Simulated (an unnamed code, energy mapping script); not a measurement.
**Spin model of LaCrSb3 from collinear orders**

How strongly do the moments of LaCrSb3 couple under PBE? The plan is to run several orders and fit a Heisenberg model.

Main program and level: unnamed code; PBE; plane waves, collinear spin, no spin–orbit coupling.

In doubt: warnings of the run leave room for a lower electronic state (steps 2, 3, 4, 5, 6), so energies may not be the lowest and differences between runs may mislead.

### 1. The starting structure

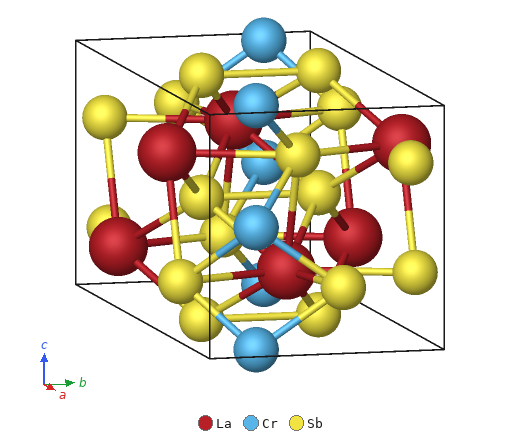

Start, viewed slightly off an axis; lanthanum red, chromium blue, antimony yellow. Some periodic images of atoms are drawn too.

Structure file:

```cif
data_structure
_symmetry_space_group_name_H-M 'P 1'
_symmetry_Int_Tables_number 1
_cell_length_a 13.3831
_cell_length_b 6.2189
_cell_length_c 6.3244
_cell_angle_alpha 90.000
_cell_angle_beta 90.000
_cell_angle_gamma 90.000
_cell_volume 526.37
loop_
_atom_site_label
_atom_site_type_symbol
_atom_site_fract_x
_atom_site_fract_y
_atom_site_fract_z
_atom_site_occupancy
La1 La 0.68948 0.50410 0.25000 1
La2 La 0.31052 0.49590 0.75000 1
La3 La 0.68948 0.99590 0.75000 1
La4 La 0.31052 0.00410 0.25000 1
Cr5 Cr 0.09043 0.75000 0.50000 1
Cr6 Cr 0.90957 0.25000 0.00000 1
Cr7 Cr 0.90957 0.25000 0.50000 1
Cr8 Cr 0.09043 0.75000 0.00000 1
Sb9 Sb 0.93673 0.60626 0.25000 1
Sb10 Sb 0.06327 0.39374 0.75000 1
Sb11 Sb 0.93673 0.89374 0.75000 1
Sb12 Sb 0.06327 0.10626 0.25000 1
Sb13 Sb 0.78309 0.99979 0.25000 1
Sb14 Sb 0.21691 0.00021 0.75000 1
Sb15 Sb 0.78309 0.50021 0.75000 1
Sb16 Sb 0.21691 0.49979 0.25000 1
Sb17 Sb 0.49855 0.75000 0.50000 1
Sb18 Sb 0.50145 0.25000 0.00000 1
Sb19 Sb 0.50145 0.25000 0.50000 1
Sb20 Sb 0.49855 0.75000 0.00000 1
```

The cell comes from a database of computed structures, and need not be the one that the compound takes in experiment.

A plain semilocal functional is the cheapest rung. It tends to spread open shells too far.

### 2. Parallel start in cell A (20 atoms)

Each cell gets its own parallel run on the same mesh, so that most of the mesh error cancels in the differences.

Input file input.yaml:

```yaml
crystal:
  lattice:
    - [0.0, 6.2188672, 0.0]
    - [0.0, 0.0, 6.32443647]
    - [13.38310124, 0.0, 0.0]
  atoms:
    - { symbol: La, position: [0.50410254, 0.25, 0.68948235] }
    - { symbol: La, position: [0.49589746, 0.75, 0.31051765] }
    - { symbol: La, position: [0.99589746, 0.75, 0.68948235] }
    - { symbol: La, position: [0.00410254, 0.25, 0.31051765] }
    - { symbol: Cr, position: [0.75, 0.5, 0.09043466], spin: 2.5 }
    - { symbol: Cr, position: [0.25, 0.0, 0.90956534], spin: 2.5 }
    - { symbol: Cr, position: [0.25, 0.5, 0.90956534], spin: 2.5 }
    - { symbol: Cr, position: [0.75, 0.0, 0.09043466], spin: 2.5 }
    - { symbol: Sb, position: [0.60626274, 0.25, 0.93673388] }
    - { symbol: Sb, position: [0.39373726, 0.75, 0.06326612] }
    - { symbol: Sb, position: [0.89373726, 0.75, 0.93673388] }
    - { symbol: Sb, position: [0.10626274, 0.25, 0.06326612] }
    - { symbol: Sb, position: [0.999794865, 0.25, 0.78308877] }
    - { symbol: Sb, position: [0.000205135, 0.75, 0.21691123] }
    - { symbol: Sb, position: [0.500205135, 0.75, 0.78308877] }
    - { symbol: Sb, position: [0.499794865, 0.25, 0.21691123] }
    - { symbol: Sb, position: [0.75, 0.5, 0.49854842] }
    - { symbol: Sb, position: [0.25, 0.0, 0.50145158] }
    - { symbol: Sb, position: [0.25, 0.5, 0.50145158] }
    - { symbol: Sb, position: [0.75, 0.0, 0.49854842] }
magnetization:
  spin_polarized: true
kpoints:
  mp_grid: { grid: [7, 7, 4] }
hamiltonian:
  xc: pbe
scf:
  occupations: { method: fermi_dirac, width: 0.1 }
output:
  eigenvalues: true
```

Launch:

```sh
$ dft run input.yaml --threads 8 --pin off --max-ram 61440MiB --backend cuda --events-out ev --progress --plain --runs-dir out
```

Numbers of over 12 decimals in the logs are rounded to 6 here.

Log:

```text
Engine: dft, aarch64-unknown-linux-gnu
Pseudopotentials: kind: paw
Pseudopotential: La, paw, valence charge 11, recommended cutoff 420 eV (normal), La.paw
Pseudopotential: Cr, paw, valence charge 14, recommended cutoff 420 eV (normal), Cr.paw
Pseudopotential: Sb, paw, valence charge 15, recommended cutoff 420 eV (normal), Sb.paw
Functional definition: PBE
  parameter kappa = 0.804
  parameter beta = 0.066725
  exchange = pbe_x(kappa = kappa, mu = beta*pi^2/3)
  correlation = pbe_c(beta = beta)
[...]
Crystal: 20 atoms, lattice volume = 526.368 Å³
Basis set: ecut = 420 eV, 10289 PW (Γ)
Bands: 174, of which v1, the nominal top of the filled ones, is band 140 counted from 1 (139 counted from 0)
Symmetry: 8 space group operations
Space group: Pbcm (ITA 57), of the structure as read, at distance tolerance 8.1e-5 Å
Magnetic group: BNS 57.377 (UNI 475), of the structure as read, at distance tolerance 8.1e-5 Å
k-points: 48 of 196
Non-local potential: La, projectors of the file, l = 0: 3, l = 1: 2, l = 2: 2, l = 3: 3
Non-local potential: Cr, projectors of the file, l = 0: 3, l = 1: 2, l = 2: 3, l = 3: 1
Non-local potential: Sb, projectors of the file, l = 0: 2, l = 1: 2, l = 2: 2, l = 3: 2
PAW form: soft (Blöchl's): semilocal exchange-correlation on the pseudo side does not see the compensation charge
PAW one-centre angular grid: La, 590 points (default); XC on 64 Gauss nodes
PAW one-centre angular grid: Cr, 590 points (default); XC on 64 Gauss nodes
PAW one-centre angular grid: Sb, 590 points (default); XC on 64 Gauss nodes
Initial density: superposition of atomic densities (chi_scale 0.1, normalization cell, long waves kept (reshape's long-wave potential 0.96 eV rms))
Starting moments: Σ|m| = 10 μB on 4 of 20 sites
Initial wavefunctions: pseudopotential atomic-orbital guess
[...]
Functional: x = pbe(κ = 0.804, μ = 0.219515), c = pbe(β = 0.066725)
SCF iter   1: F=—  HF=-116284.193937 eV  |F-HF|=—  |Δ(HF+E_count)|=         —  Δρ=1.87e-1 (↑1.87e-1 ↓1.12e-1)  dr2=1.79e3  dr2_m=1.23e1  M=4.218 μB ∫|m|=4.270 μB  β_m=0.30  ethr=3.10e-3  ⟨swp⟩=6.7  Hψ=61474  notcnv=0
Mixer restart at iter 1: flushing history
preconditioner: auto → Kerker (q_TF=auto, 2.456 Å⁻¹)  [metal: Δε(μ)=0.001 eV  Ē_g=4.208 eV  σ=0.100 eV  W_gap=0.00  n_scr=146 (ndim 8)  ℏωp=15.9 eV  f_vac=0.000  D(μ)=77.02/eV (n_scr^D=1192)]
spin=Collinear: Kerker preconditioning applied to the charge; magnetization (m = ρ↑ − ρ↓) channel mixes plain (no charge-response kernel on spin).
SCF iter   2: F=—  HF=-116344.504271 eV  |F-HF|=—  |Δ(HF+E_count)|=    6.03e1  Δρ=7.81e-2 (↑7.81e-2 ↓4.24e-2)  dr2=1.07e2  dr2_m=1.18e1  M=12.990 μB ∫|m|=14.147 μB  β_m=0.27  ethr=3.10e-3  ⟨swp⟩=16.8  Hψ=131586  notcnv=1  defer=156
SCF iter   3: F=—  HF=-116340.202858 eV  |F-HF|=—  |Δ(HF+E_count)|=    4.30e0  Δρ=3.80e-2 (↑3.80e-2 ↓2.76e-2)  dr2=7.22e1  dr2_m=2.38e0  M=11.168 μB ∫|m|=12.549 μB  β_m=0.43  ethr=3.10e-3  ⟨swp⟩=5.2  Hψ=39959  notcnv=0  defer=448
SCF iter   4: F=—  HF=-116335.336216 eV  |F-HF|=—  |Δ(HF+E_count)|=    4.87e0  Δρ=9.56e-3 (↑9.56e-3 ↓6.24e-3)  dr2=1.48e1  dr2_m=5.28e-2  M=10.542 μB ∫|m|=12.311 μB  β_m=0.44  ethr=3.10e-3  ⟨swp⟩=15.5  Hψ=108045  notcnv=0  defer=225
SCF iter   5: F=—  HF=-116335.617162 eV  |F-HF|=—  |Δ(HF+E_count)|=   2.81e-1  Δρ=7.21e-3 (↑7.21e-3 ↓5.88e-3)  dr2=3.58e0  dr2_m=1.20e-2  M=10.486 μB ∫|m|=12.858 μB  β_m=0.64  ethr=3.10e-3  ⟨swp⟩=11.4  Hψ=62473  notcnv=0  defer=151
SCF iter   6: F=—  HF=-116335.269282 eV  |F-HF|=—  |Δ(HF+E_count)|=   3.48e-1  Δρ=2.74e-3 (↑2.74e-3 ↓2.50e-3)  dr2=5.23e-1  dr2_m=3.58e-3  M=10.693 μB ∫|m|=13.409 μB  β_m=0.64  ethr=1.28e-3  ⟨swp⟩=8.3  Hψ=37274  notcnv=0  defer=207
[...]
iter 16 met the thresholds in force, and the SCF goes on: an eigenvalue changes by 0.75 meV, over its tolerance of 0.50 meV (output.eigenvalues, Limitations)
SCF iter  16: F=-116335.218841 eV  HF=-116335.218841 eV  |F-HF|=4.52e-8  |Δ(HF+E_count)|=   8.15e-9  Δρ=1.86e-6 (↑1.86e-6 ↓6.96e-7)  dr2=4.69e-8  dr2_m=1.82e-9  M=10.427 μB ∫|m|=13.250 μB  β_m=0.90  ethr=2.10e-11  ⟨swp⟩=11.5  Hψ=93895  notcnv=0
[...]
SCF 1 converged in 17 iterations: F = -116335.218841 eV  dr2 = 3.36e-9
[...]
SCF converged after 17 iterations
[...]
k-point 2 ↑: bands = ["-60.8599", "-60.8598", "-60.8560", "-60.8559", "-32.2733", "-32.2732", "-32.2479", "-32.2467", "-32.2428", "-32.2415", "-32.2391", "-32.2380", "-32.2171", "-32.2154", "-32.1925", "-32.1916", "-21.0964", "-21.0958", "-21.0795", "-21.0794", "-17.1931", "-17.1612", "-17.1560", "-17.1528", "-17.1505", "-17.1497", "-17.1457", "-17.1420", "-17.1365", "-17.1337", "-17.1316", "-17.1294", "-17.1279",  [...]
  k-point 47 ↓: bands = ["-58.0716", "-58.0716", "-58.0707", "-58.0707", "-29.5228", "-29.5228", "-29.5101", "-29.5101", "-29.4870", "-29.4867", "-29.4857", "-29.4853", "-29.4679", "-29.4674", "-29.4656", "-29.4651", "-21.0908", "-21.0906", "-21.0898", "-21.0898", "-17.1862", "-17.1853", "-17.1848", "-17.1839", "-17.1726", "-17.1719", "-17.1703", "-17.1686", "-17.1562", "-17.1554", "-17.1550", "-17.1546", "-17.1213", [...]
```

It took 12 s on 1 × NVIDIA GB200 with 8 threads of Arm Neoverse V2, shared host; peak memory 1.5 GiB; 60 s of CPU time.

Spin moment in the sphere by atom:

```csv
atom,spin moment in the sphere (μB)
La1,-0.01
La2,-0.01
La3,-0.01
La4,-0.01
Cr5,2.71
Cr6,2.71
Cr7,2.71
Cr8,2.71
Sb9,-0.11
Sb10,-0.11
Sb11,-0.11
Sb12,-0.11
Sb13,-0.08
Sb14,-0.08
Sb15,-0.08
Sb16,-0.08
Sb17,0.00
Sb18,0.00
Sb19,0.00
Sb20,0.00
```

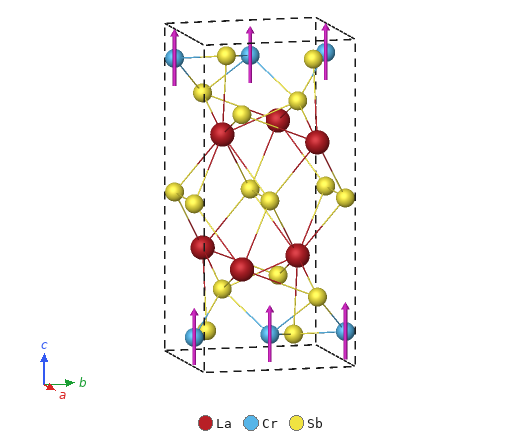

Spin moment in the sphere as arrows, the longest 2.71 μB. Up and down stand for the sign. Arrows give size and sign along the axis of quantisation, drawn up and down the page. Some periodic images of atoms are drawn too.

The run ends ferromagnetic.

### 3. Run 2 (compensated ++−−; cell A, 20 atoms)

This order reverses 2 of the 2 neighbours at 3.16 Å, 2 of the 2 neighbours at 3.94 Å and 0 of the 4 neighbours at 5.05 Å, counted for an average magnetic atom.

Changes to input.yaml since step 2:

```diff
@@ -12,4 +12,4 @@
     - { symbol: Cr, position: [0.25, 0.0, 0.90956534], spin: 2.5 }
-    - { symbol: Cr, position: [0.25, 0.5, 0.90956534], spin: 2.5 }
-    - { symbol: Cr, position: [0.75, 0.0, 0.09043466], spin: 2.5 }
+    - { symbol: Cr, position: [0.25, 0.5, 0.90956534], spin: -2.5 }
+    - { symbol: Cr, position: [0.75, 0.0, 0.09043466], spin: -2.5 }
     - { symbol: Sb, position: [0.60626274, 0.25, 0.93673388] }
```

Log:

```text
[...]
Crystal: 20 atoms, lattice volume = 526.368 Å³
Basis set: ecut = 420 eV, 10289 PW (Γ)
Bands: 174, of which v1, the nominal top of the filled ones, is band 140 counted from 1 (139 counted from 0)
Symmetry: 4 space group operations
[...]
k-points: 48 of 196 (time reversal used)
[...]
Starting moments: Σ|m| = 10 μB on 4 of 20 sites
Starting magnetic order: antiferromagnet; an inversion exchanges its spin sublattices: spin-degenerate at every k-point
[...]
SCF iter   1: F=—  HF=-116285.476546 eV  |F-HF|=—  |Δ(HF+E_count)|=         —  Δρ=1.50e-1 (↑1.50e-1 ↓1.50e-1)  dr2=1.66e3  dr2_m=1.25e1  M=0.000 μB ∫|m|=2.848 μB  β_m=0.30  ethr=3.10e-3  ⟨swp⟩=6.6  Hψ=61942  notcnv=0
[...]
SCF iter   6: F=—  HF=-116335.151869 eV  |F-HF|=—  |Δ(HF+E_count)|=   3.45e-1  Δρ=2.27e-3 (↑2.27e-3 ↓2.26e-3)  dr2=3.96e-1  dr2_m=6.01e-3  M=-0.000 μB ∫|m|=13.100 μB  β_m=0.65  ethr=1.16e-3  ⟨swp⟩=8.4  Hψ=37102  notcnv=0  defer=406
[...]
SCF 1 converged in 19 iterations: F = -116335.122834 eV  dr2 = 5.51e-10
[...]
SCF converged after 19 iterations
[...]
```

Elapsed: 16 s, on 1 × NVIDIA GB200 with 8 threads; peak memory 1.4 GiB.

Spin moment in the sphere by atom:

```csv
atom,spin moment in the sphere (μB)
La1,0.00
La2,0.00
La3,0.00
La4,0.00
Cr5,2.68
Cr6,2.68
Cr7,-2.68
Cr8,-2.68
Sb9,0.00
Sb10,0.00
Sb11,0.00
Sb12,0.00
Sb13,0.00
Sb14,0.00
Sb15,0.00
Sb16,0.00
Sb17,0.01
Sb18,0.01
Sb19,-0.01
Sb20,-0.01
```

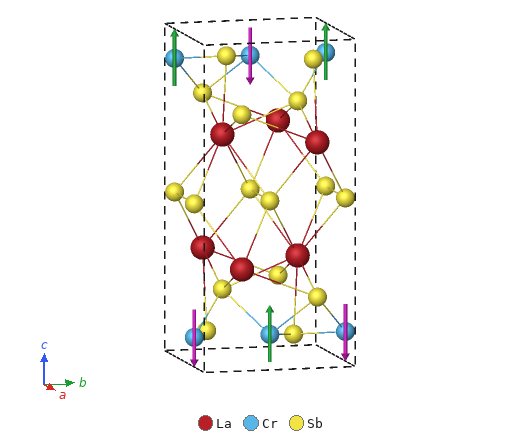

Spin moment in the sphere as arrows, the longest 2.68 μB. Up and down stand for the sign. Arrows give size and sign along the axis of quantisation, drawn up and down the page. The two directions have two colours. Some periodic images of atoms are drawn too.

The run ends antiferromagnetic, 25.72 meV a magnetic atom above the parallel order of its cell (energies taken at zero occupation width, not the printed F).

### 4. Order 3: compensated +−−+, cell A of 20 atoms

This order reverses 0 of the 2 neighbours at 3.16 Å, 2 of the 2 neighbours at 3.94 Å and 4 of the 4 neighbours at 5.05 Å, counted for an average magnetic atom.

Changes to input.yaml since step 3:

```diff
@@ -11,5 +11,5 @@
     - { symbol: Cr, position: [0.75, 0.5, 0.09043466], spin: 2.5 }
-    - { symbol: Cr, position: [0.25, 0.0, 0.90956534], spin: 2.5 }
+    - { symbol: Cr, position: [0.25, 0.0, 0.90956534], spin: -2.5 }
     - { symbol: Cr, position: [0.25, 0.5, 0.90956534], spin: -2.5 }
-    - { symbol: Cr, position: [0.75, 0.0, 0.09043466], spin: -2.5 }
+    - { symbol: Cr, position: [0.75, 0.0, 0.09043466], spin: 2.5 }
     - { symbol: Sb, position: [0.60626274, 0.25, 0.93673388] }
```

Log:

```text
[...]
Crystal: 20 atoms, lattice volume = 526.368 Å³
Basis set: ecut = 420 eV, 10289 PW (Γ)
Bands: 174, of which v1, the nominal top of the filled ones, is band 140 counted from 1 (139 counted from 0)
Symmetry: 4 space group operations
[...]
k-points: 48 of 196 (time reversal used)
[...]
Starting moments: Σ|m| = 10 μB on 4 of 20 sites
[...]
SCF iter  17: F=-116334.687952 eV  HF=-116334.687952 eV  |F-HF|=6.43e-9  |Δ(HF+E_count)|=   1.05e-8  Δρ=6.43e-7 (↑4.97e-7 ↓6.43e-7)  dr2=9.60e-9  dr2_m=5.99e-10  M=-0.000 μB ∫|m|=12.075 μB  ethr=3.57e-11  ⟨swp⟩=12.0  Hψ=84438  notcnv=0
SCF 1 converged in 17 iterations: F = -116334.687952 eV  dr2 = 9.60e-9
[...]
Starting moments: Σ|m| = 10 μB on 4 of 20 sites; this step starts from the density that it was given
[...]
SCF converged after 17 iterations
[...]
```

Run time: 50 s. Hardware: 1 × NVIDIA GB200 with 8 threads; peak memory 9.8 GiB; 3.5 min of CPU time.

The run ends antiferromagnetic, 147.89 meV a magnetic atom above the parallel order of its cell (energies taken at zero occupation width, not the printed F).

### 5. Run 4 (compensated +−+−; cell A, 20 atoms)

This order reverses 2 of the 2 neighbours at 3.16 Å, 0 of the 2 neighbours at 3.94 Å and 4 of the 4 neighbours at 5.05 Å, counted for an average magnetic atom.

Changes to input.yaml since step 4:

```diff
@@ -12,4 +12,4 @@
     - { symbol: Cr, position: [0.25, 0.0, 0.90956534], spin: -2.5 }
-    - { symbol: Cr, position: [0.25, 0.5, 0.90956534], spin: -2.5 }
-    - { symbol: Cr, position: [0.75, 0.0, 0.09043466], spin: 2.5 }
+    - { symbol: Cr, position: [0.25, 0.5, 0.90956534], spin: 2.5 }
+    - { symbol: Cr, position: [0.75, 0.0, 0.09043466], spin: -2.5 }
     - { symbol: Sb, position: [0.60626274, 0.25, 0.93673388] }
```

Log:

```text
[...]
Crystal: 20 atoms, lattice volume = 526.368 Å³
Basis set: ecut = 420 eV, 10289 PW (Γ)
Bands: 174, of which v1, the nominal top of the filled ones, is band 140 counted from 1 (139 counted from 0)
Symmetry: 4 space group operations
[...]
k-points: 75 of 196
[...]
Starting moments: Σ|m| = 10 μB on 4 of 20 sites
[...]
SCF iter  16: F=—  HF=-116335.178468 eV  |F-HF|=—  |Δ(HF+E_count)|=   2.32e-7  Δρ=2.68e-6 (↑2.00e-6 ↓2.68e-6)  dr2=1.91e-7  dr2_m=5.11e-9  M=0.000 μB ∫|m|=12.863 μB  β_m=0.84  ethr=3.58e-10  ⟨swp⟩=2.2  Hψ=32580  notcnv=0  defer=3
[...]
SCF 1 converged in 18 iterations: F = -116335.178468 eV  dr2 = 4.05e-9
[...]
SCF converged after 18 iterations
[...]
```

It took 16 s on 1 × NVIDIA GB200 with 8 threads; peak memory 1.6 GiB; 90 s of CPU time.

The run ends antiferromagnetic, 18.87 meV a magnetic atom above the parallel order of its cell (energies taken at zero occupation width, not the printed F).

### 6. Run 5 (uncompensated +++−; cell A, 20 atoms)

This order reverses 1 of the 2 neighbours at 3.16 Å, 1 of the 2 neighbours at 3.94 Å and 2 of the 4 neighbours at 5.05 Å, counted for an average magnetic atom.

Changes to input.yaml since step 5:

```diff
@@ -11,3 +11,3 @@
     - { symbol: Cr, position: [0.75, 0.5, 0.09043466], spin: 2.5 }
-    - { symbol: Cr, position: [0.25, 0.0, 0.90956534], spin: -2.5 }
+    - { symbol: Cr, position: [0.25, 0.0, 0.90956534], spin: 2.5 }
     - { symbol: Cr, position: [0.25, 0.5, 0.90956534], spin: 2.5 }
```

Log:

```text
[...]
Crystal: 20 atoms, lattice volume = 526.368 Å³
Basis set: ecut = 420 eV, 10289 PW (Γ)
Bands: 174, of which v1, the nominal top of the filled ones, is band 140 counted from 1 (139 counted from 0)
Symmetry: 2 space group operations
[...]
k-points: 75 of 196 (time reversal used)
[...]
Starting moments: Σ|m| = 10 μB on 4 of 20 sites
[...]
SCF iter  24: F=-116335.058167 eV  HF=-116335.058167 eV  |F-HF|=4.18e-9  |Δ(HF+E_count)|=  8.15e-10  Δρ=3.13e-7 (↑3.13e-7 ↓2.86e-7)  dr2=4.37e-9  dr2_m=4.61e-11  M=5.300 μB ∫|m|=12.896 μB  ethr=5.42e-12  ⟨swp⟩=1.0  Hψ=58999  notcnv=0
SCF 1 converged in 24 iterations: F = -116335.058167 eV  dr2 = 4.37e-9
[...]
SCF converged after 24 iterations
[...]
```

Wall time 30 s (1 × NVIDIA GB200 with 8 threads); peak memory 1.5 GiB.

The run ends ferrimagnetic, 44.64 meV a magnetic atom above the parallel order of its cell (energies taken at zero occupation width, not the printed F).

(Continued in part 2 of 2.)

[Logs and program files are shortened in this print: banners, set-up blocks, solver, clock and traceback lines can be left out without a mark of their own.]

[Logs are printed without paths, hosts, clocks, repeated set-up lines and the standing remarks that a program may print on its own settings, such as how far it seeks lower states.]

[Hosts, paths, dates, database ids (printed as entryN), source tags and the programs' standing remarks are cut or masked in the printed files.]

[Where a cell is said to come from a database of computed structures, the database is the Materials Project.]
